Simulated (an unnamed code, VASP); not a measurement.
# K2Te in two plane-wave programs, part 2 of 3

One calculation is typed for both programs; each brings its own data sets and cutoff. How far apart do they land?  The cell comes out of the VASP series on this material, whose earlier steps may have relaxed, scaled or displaced it; both programs get it as it stands.

VASP 6.6.1 and the unnamed code.

So far. Step 2 (unnamed code: single point, LDA): The run ends at a pressure of -1.17 GPa. Step 3 (VASP: single point, LDA): The run ends at a pressure of -1.13 GPa.

### 6. VASP: band structure, LDA, spin-orbit coupling

Level of this step: LDA, spin-orbit coupling; plane waves and PAW (K_sv, Te) (VASP).

Levels along a path test the potential and the projectors away from the mesh points.

Contents of INCAR:

```
SYSTEM = K2Te
PREC = Accurate
ENCUT = 400
EDIFF = 1E-06
NELM = 100
ISMEAR = 0
SIGMA = 0.02
LREAL = .FALSE.
ALGO = Normal
GGA = CA
LNONCOLLINEAR = .TRUE.
MAGMOM = 0 0 0 0 0 0 0 0 0
NBANDS = 36
GGA_COMPAT = .FALSE.
LASPH = .TRUE.
LSORBIT = .TRUE.
LORBIT = 11
LWAVE = .FALSE.
LCHARG = .FALSE.
KPAR = 4
ISIF = 2
```

Contents of POSCAR:

```
K2Te
1.0
    0.0000000000      4.0760000000      4.0760000000
    4.0760000000      0.0000000000      4.0760000000
    4.0760000000      4.0760000000      0.0000000000
K Te
2 1
Direct
    0.2500000000      0.2500000000      0.2500000000
    0.7500000000      0.7500000000      0.7500000000
    0.0000000000      0.0000000000      0.0000000000
```

Contents of KPOINTS:

```
Automatic mesh
0
Gamma
6 6 6
0 0 0
```

Contents of KPOINTS_OPT:

```
Line mode
16
Line-mode
Reciprocal
  0.00000000   0.00000000   0.00000000 GAMMA
  0.50000000   0.00000000   0.50000000 X

  0.50000000   0.00000000   0.50000000 X
  0.50000000   0.25000000   0.75000000 W

  0.50000000   0.25000000   0.75000000 W
  0.37500000   0.37500000   0.75000000 K

  0.37500000   0.37500000   0.75000000 K
  0.00000000   0.00000000   0.00000000 GAMMA

  0.00000000   0.00000000   0.00000000 GAMMA
  0.50000000   0.50000000   0.50000000 L

  0.50000000   0.50000000   0.50000000 L
  0.62500000   0.25000000   0.62500000 U

  0.62500000   0.25000000   0.62500000 U
  0.50000000   0.25000000   0.75000000 W

  0.50000000   0.25000000   0.75000000 W
  0.50000000   0.50000000   0.50000000 L

  0.50000000   0.50000000   0.50000000 L
  0.37500000   0.37500000   0.75000000 K

  0.62500000   0.25000000   0.62500000 U
  0.50000000   0.00000000   0.50000000 X
```

The projector-augmented-wave data sets are K_sv and Te (LDA family, release 64).

The run is started by

```console
> mpirun -np 4 vasp_ncl
```

Numbers of over 12 decimals in the logs are rounded to 6 here.

Output:

```text
[... set-up lines as in an earlier step ...]
 entering main loop
       N       E                     dE             d eps       ncg     rms          rms(c)
DAV:   1     0.144716894515E+03    0.14472E+03   -0.86754E+03  1176   0.903E+02
DAV:   2     0.311317823658E+01   -0.14160E+03   -0.13496E+03  1312   0.295E+02
DAV:   3    -0.933487215172E+01   -0.12448E+02   -0.12392E+02  1764   0.697E+01
DAV:   4    -0.997641275419E+01   -0.64154E+00   -0.63848E+00  1828   0.152E+01
[...]
DAV:  13    -0.932393217272E+01   -0.11235E-04   -0.79353E-06  1456   0.139E-02    0.949E-03
DAV:  14    -0.932393627170E+01   -0.40990E-05   -0.34084E-06  1088   0.907E-03    0.455E-03
DAV:  15    -0.932393645923E+01   -0.18753E-06   -0.43478E-07  1068   0.376E-03
   1 F= -.93239365E+01 E0= -.93239365E+01  d E =-.449448E-19  mag=     0.0000    -0.0000    -0.0000
 Start KPOINTS_OPT (optional k-point list driver)
k-point batch [1-16\160]
       N       E                     dE             ncg
DAV:   1    -0.236539347245E+04   -0.58844E+04     1184
DAV:   2    -0.458313694164E+04   -0.22177E+04     1352
DAV:   3    -0.477471413517E+04   -0.19158E+03     1772
DAV:   4    -0.478544258889E+04   -0.10728E+02     1816
DAV:   5    -0.478589670125E+04   -0.45411E+00     1776
DAV:   6    -0.478590209373E+04   -0.53925E-02     1760
DAV:   7    -0.478590227644E+04   -0.18272E-03     1708
DAV:   8    -0.478590228293E+04   -0.64860E-05     1568
DAV:   9    -0.478590228314E+04   -0.20723E-06     1108
[...]
k-point batch [145-160\160]
       N       E                     dE             ncg
DAV:   1    -0.241407174460E+04   -0.10743E+05     1176
DAV:   2    -0.459354909180E+04   -0.21795E+04     1336
DAV:   3    -0.478225187844E+04   -0.18870E+03     1784
DAV:   4    -0.479380093970E+04   -0.11549E+02     1824
DAV:   5    -0.479418916779E+04   -0.38823E+00     1656
DAV:   6    -0.479419577875E+04   -0.66110E-02     1736
DAV:   7    -0.479419602035E+04   -0.24161E-03     1752
DAV:   8    -0.479419602514E+04   -0.47860E-05     1444
DAV:   9    -0.479419602538E+04   -0.24521E-06     1144
```

Hardware: 4 MPI ranks of Intel Xeon 6975P-C (Granite Rapids), shared host.

Parts of OUTCAR (step 6):

```text
  Total       -0.9429975     -0.9429975     -0.9429975      0.0000000      0.0000000     -0.0000000
  in kB      -11.1554893    -11.1554893    -11.1554893      0.0000000      0.0000000     -0.0000000
  external PRESSURE =     -11.1554893 kB  Pullay stress =       0.0000000 kB

 POSITION                                       TOTAL-FORCE (eV/Angst)
 -----------------------------------------------------------------------------------
      2.03800      2.03800      2.03800         0.000000     -0.000000     -0.000000
      6.11400      6.11400      6.11400        -0.000000      0.000000      0.000000
      0.00000      0.00000      0.00000         0.000000     -0.000000     -0.000000
 -----------------------------------------------------------------------------------
    total drift:                                0.000000      0.000000      0.000000

  FREE ENERGIE OF THE ION-ELECTRON SYSTEM (eV)
  ---------------------------------------------------
  free  energy   TOTEN  =        -9.3239364592 eV

  energy  without entropy=       -9.3239364592  energy(sigma->0) =       -9.32393646

 magnetization (x)
# of ion       s       p       d       tot
------------------------------------------
    1       -0.000   0.000   0.000  -0.000
    2       -0.000   0.000   0.000  -0.000
    3        0.000   0.000  -0.000  -0.000
--------------------------------------------------
tot         -0.000   0.000   0.000  -0.000

 magnetization (y)
# of ion       s       p       d       tot
------------------------------------------
    1        0.000   0.000  -0.000   0.000
    2        0.000   0.000  -0.000   0.000
    3       -0.000  -0.000   0.000  -0.000
--------------------------------------------------
tot         -0.000   0.000  -0.000   0.000

 magnetization (z)
# of ion       s       p       d       tot
------------------------------------------
    1       -0.000   0.000   0.000   0.000
    2       -0.000   0.000   0.000   0.000
    3        0.000  -0.000  -0.000  -0.000
--------------------------------------------------
tot         -0.000   0.000   0.000   0.000

[... 1 part as in an earlier step ...]

[... 2 further parts left out ...]
[key lines of the parts left out:]
E-fermi :  -0.0727
```

The run ends at a pressure of -1.12 GPa.

### 7. The unnamed code: band structure, LDA, spin-orbit coupling

The same cell, functional (in two slightly different forms), mesh and smearing now go to the unnamed code, which takes its cutoff from its data sets.

The cell comes out of the VASP series on this material, whose earlier steps may have relaxed, scaled or displaced it; both programs get it as it stands.

Contents of input.yaml:

```yaml
crystal:
  lattice:
    - [0.0, 4.076, 4.076]
    - [4.076, 0.0, 4.076]
    - [4.076, 4.076, 0.0]
  atoms:
    - { symbol: K, position: [0.25, 0.25, 0.25] }
    - { symbol: K, position: [0.75, 0.75, 0.75] }
    - { symbol: Te, position: [0.0, 0.0, 0.0] }
hamiltonian:
  xc: lda
  pseudopotentials: { kind: paw_fr }
magnetization:
  noncollinear: true
  spin_orbit: true
kpoints:
  mp_grid: { grid: [6, 6, 6] }
  band_path:
    path:
      - [0.0, 0.0, 0.0]
      - [0.16667, 0.0, 0.16667]
      - [0.33333, 0.0, 0.33333]
      - [0.5, 0.0, 0.5]
      - [0.5, 0.08333, 0.58333]
      - [0.5, 0.18333, 0.68333]
      - [0.5, 0.25, 0.75]
      - [0.45, 0.3, 0.75]
      - [0.40833, 0.34167, 0.75]
      - [0.35, 0.35, 0.7]
      - [0.225, 0.225, 0.45]
      - [0.075, 0.075, 0.15]
      - [0.03333, 0.03333, 0.03333]
      - [0.23333, 0.23333, 0.23333]
      - [0.4, 0.4, 0.4]
      - [0.5, 0.5, 0.5]
      - [0.51667, 0.46667, 0.51667]
      - [0.55833, 0.38333, 0.55833]
      - [0.60833, 0.28333, 0.60833]
      - [0.60833, 0.25, 0.64167]
      - [0.55833, 0.25, 0.69167]
      - [0.51667, 0.25, 0.73333]
      - [0.5, 0.3, 0.7]
      - [0.5, 0.38333, 0.61667]
      - [0.5, 0.48333, 0.51667]
      - [0.475, 0.475, 0.55]
      - [0.425, 0.425, 0.65]
      - [0.38333, 0.38333, 0.73333]
      - [0.59167, 0.18333, 0.59167]
      - [0.55, 0.1, 0.55]
      - [0.5, 0.0, 0.5]
    npoints: 1
scf:
  occupations: { method: gaussian, width: 0.02 }
  n_extra_bands: 14
output:
  forces: true
  stress: true
  eigenvalues: true
```

The run is started by

```console
> dft run input.yaml --threads 2 --pin off --max-ram 4608MiB --backend cpu --events-out ev --progress --plain --runs-dir out
```

Output:

```text
[...]
non-collinear run that drives no moment, with spin-orbit: no starting moment large enough to seed its density (crystal.atoms[].spin), no starting occupations that ask for one, no magnetisation constraint and no magnetic field, so the semilocal B_xc is pinned to zero
Crystal: 3 atoms, lattice volume = 135.436 Å³
Basis set: ecut = 420 eV, 2685 PW (Γ)
[...]
k-point 0: bands = [... 30 lower, 2.4407, 2.4407, 2.4407, 2.4407, 4.2552, 4.2552, 7.1453, 7.1453, ... 10 higher]
  k-point 1: bands = [... 30 lower, 2.2721, 2.2721, 2.4572, 2.4572, 4.8055, 4.8055, 7.1231, 7.1231, ... 10 higher]
  k-point 2: bands = [... 30 lower, 2.1676, 2.1676, 2.4896, 2.4896, 5.6808, 5.6808, 7.1308, 7.1308, ... 10 higher]
  k-point 15: bands = [... 30 lower, 2.0545, 2.0545, 2.3661, 2.3661, 5.4930, 5.4930, 6.7934, 6.7934, ... 10 higher]
[key lines of the parts left out:]
SCF converged after 7 iterations
Magnetization: |M| = 0.0000 μB,  M = (+0.0000, +0.0000, +0.0000) μB
Free energy (F): -9825.429167 eV
Fermi energy:    3.380430 eV
P = ⅓ Tr σ = -1.1601 GPa (-11.601 kbar)
```

It took 42 s on 2 threads of Arm Neoverse N1, shared host; peak memory 0.6 GiB.

### 8. Comparison

What differs besides the data sets and the points named for the pairs above, as far as they apply: spin-orbit coupling enters by fully relativistic files in the unnamed code and inside the spheres in VASP; the data sets hold 34 valence electrons in the unnamed code (fully relativistic PAW (standard-fr) files) and 24 in VASP. Total energies have different zeros and are not compared.

The two programs side by side:

```csv
quantity,unnamed code,VASP,difference
pressure (GPa),-1.16,-1.12,-0.04
gap over the path points (eV),1.750,1.765,-0.015
```

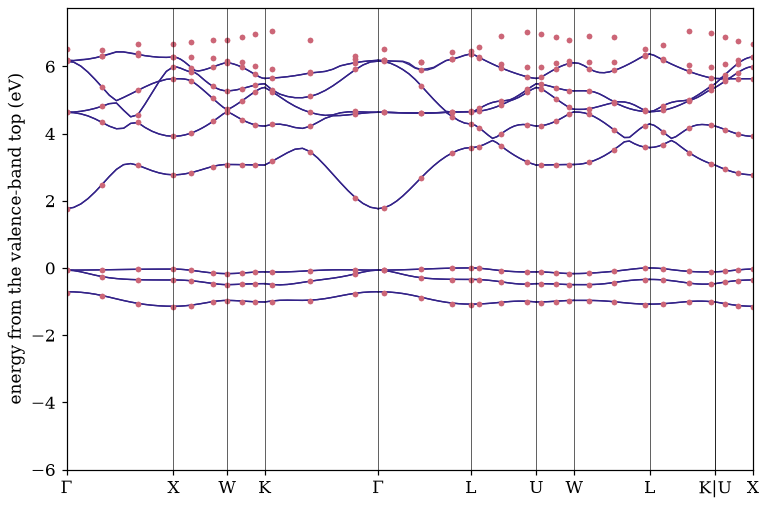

Bands from VASP (lines) and levels from the unnamed code (dots). Dots without a line are higher empty bands that the VASP plot leaves out.

Levels at points of the path, from each program's valence-band top (eV; 8 filled, then empty):

```csv
k (reciprocal lattice),unnamed code,VASP
0.000 0.000 0.000,-8.83 -8.83 -0.73 -0.73 -0.07 -0.07 -0.07 -0.07 1.75 1.75 4.64 4.64 4.64 4.64,-8.79 -8.79 -0.71 -0.71 -0.07 -0.07 -0.07 -0.07 1.76 1.76 4.63 4.63 4.63 4.63
0.167 0.000 0.167,-8.79 -8.79 -0.84 -0.84 -0.26 -0.26 -0.06 -0.06 2.47 2.47 4.33 4.33 4.82 4.82,-8.74 -8.74 -0.82 -0.82 -0.26 -0.26 -0.06 -0.06 2.49 2.49 4.33 4.33 4.81 4.81
0.333 0.000 0.333,-8.70 -8.70 -1.07 -1.07 -0.36 -0.36 -0.04 -0.04 3.05 3.05 4.33 4.33 4.55 4.55,-8.66 -8.66 -1.05 -1.05 -0.35 -0.35 -0.04 -0.04 3.06 3.06 4.33 4.33 4.56 4.56
0.500 0.000 0.500,-8.66 -8.66 -1.16 -1.16 -0.37 -0.37 -0.03 -0.03 2.77 2.77 3.92 3.92 5.63 5.63,-8.62 -8.62 -1.14 -1.14 -0.36 -0.36 -0.03 -0.03 2.77 2.77 3.92 3.92 5.63 5.63
0.500 0.083 0.583,-8.66 -8.66 -1.12 -1.12 -0.39 -0.39 -0.07 -0.07 2.84 2.84 4.02 4.02 5.56 5.56,-8.62 -8.62 -1.11 -1.11 -0.38 -0.38 -0.07 -0.07 2.84 2.84 4.02 4.02 5.56 5.56
0.500 0.183 0.683,-8.66 -8.66 -1.02 -1.02 -0.47 -0.47 -0.15 -0.15 3.02 3.02 4.36 4.36 5.05 5.05,-8.62 -8.62 -1.00 -1.00 -0.46 -0.46 -0.15 -0.15 3.02 3.02 4.36 4.36 5.05 5.05
0.500 0.250 0.750,-8.66 -8.66 -0.99 -0.99 -0.50 -0.50 -0.17 -0.17 3.08 3.08 4.64 4.64 4.72 4.72,-8.62 -8.62 -0.97 -0.97 -0.50 -0.50 -0.17 -0.17 3.08 3.08 4.64 4.64 4.72 4.72
0.450 0.300 0.750,-8.66 -8.66 -1.00 -1.00 -0.48 -0.48 -0.15 -0.15 3.07 3.07 4.41 4.41 4.97 4.97,-8.62 -8.62 -0.98 -0.98 -0.48 -0.48 -0.15 -0.15 3.07 3.07 4.41 4.41 4.97 4.97
0.408 0.342 0.750,-8.66 -8.66 -1.02 -1.02 -0.47 -0.47 -0.13 -0.13 3.06 3.06 4.26 4.26 5.24 5.24,-8.62 -8.62 -1.01 -1.01 -0.47 -0.47 -0.12 -0.12 3.07 3.07 4.26 4.26 5.24 5.24
0.350 0.350 0.700,-8.66 -8.66 -1.00 -1.00 -0.49 -0.49 -0.12 -0.12 3.17 3.17 4.27 4.27 5.24 5.24,-8.62 -8.62 -0.98 -0.98 -0.49 -0.49 -0.12 -0.12 3.18 3.18 4.27 4.27 5.24 5.24
```

Among the levels compared (up to four filled and three empty ones at each point), filled levels agree within 44 meV and empty ones within 15 meV. The unnamed code's pressure holds a Pulay correction of 0.01 GPa; VASP's holds none.

### 9. Further runs

An all-electron run, which needs no data sets, serves as referee.

```csv
run,difference in gap over the path points (eV)
as above,-0.015
The unnamed code's all-electron LAPW method,-0.015
```

The further unnamed-code run took 93 s on 2 threads of Arm Neoverse N1, shared host.

### 10. The unnamed code: band structure, LDA

The same path points are solved in both programs, so levels can be compared one by one.

The cell comes out of the VASP series on this material, whose earlier steps may have relaxed, scaled or displaced it; both programs get it as it stands.

input.yaml, as its differences from that of step 7:

```diff
@@ -11,6 +11,3 @@
   xc: lda
-  pseudopotentials: { kind: paw_fr }
-magnetization:
-  noncollinear: true
-  spin_orbit: true
+  pseudopotentials: { kind: paw }
 kpoints:
@@ -29,2 +26,3 @@
       - [0.35, 0.35, 0.7]
+      - [0.275, 0.275, 0.55]
       - [0.225, 0.225, 0.45]
@@ -34,3 +32,2 @@
       - [0.4, 0.4, 0.4]
-      - [0.5, 0.5, 0.5]
       - [0.51667, 0.46667, 0.51667]
@@ -53,3 +50,3 @@
   occupations: { method: gaussian, width: 0.02 }
-  n_extra_bands: 14
+  n_extra_bands: 7
 output:
```

Output:

```text
[...]
Crystal: 3 atoms, lattice volume = 135.436 Å³
Basis set: ecut = 420 eV, 2685 PW (Γ)
Bands: 24, of which v1, the nominal top of the filled ones, is band 17 counted from 1 (16 counted from 0)
Symmetry: 48 space group operations
[...]
k-points: 16 of 216
[...]
k-point 0: bands = [... 13 lower, -6.3441, 2.2345, 2.2345, 2.2345, 4.2556, 7.1467, 7.1467, 8.6830, ... 3 higher]
  k-point 1: bands = [... 13 lower, -6.3105, 1.9720, 2.2494, 2.2494, 4.8035, 7.1254, 7.1254, 8.2832, ... 3 higher]
  k-point 2: bands = [... 13 lower, -6.2439, 1.6512, 2.2787, 2.2787, 5.6804, 7.1342, 7.1342, 7.3300, ... 3 higher]
  k-point 15: bands = [... 13 lower, -6.1720, 1.6482, 2.0428, 2.2480, 5.4967, 6.7976, 7.6503, 7.9836, ... 3 higher]
[key lines of the parts left out:]
SCF converged after 6 iterations
Free energy (F): -9822.786669 eV
Fermi energy:    3.274489 eV
P = ⅓ Tr σ = -1.1736 GPa (-11.736 kbar)
```

Run time: 4.7 s. Hardware: 2 threads; peak memory 0.35 GiB.

(Part 2 of 3 ends here.)

[Lines on the potential files, build, host, timing and source positions are cut from VASP's logs without a mark.]

[Logs are printed without paths, hosts, clocks, repeated set-up lines and the standing remarks that a program may print on its own settings, such as how far it seeks lower states.]

[Hosts, paths, dates, database ids (printed as entryN), source tags and the programs' standing remarks are cut or masked in the printed files.]
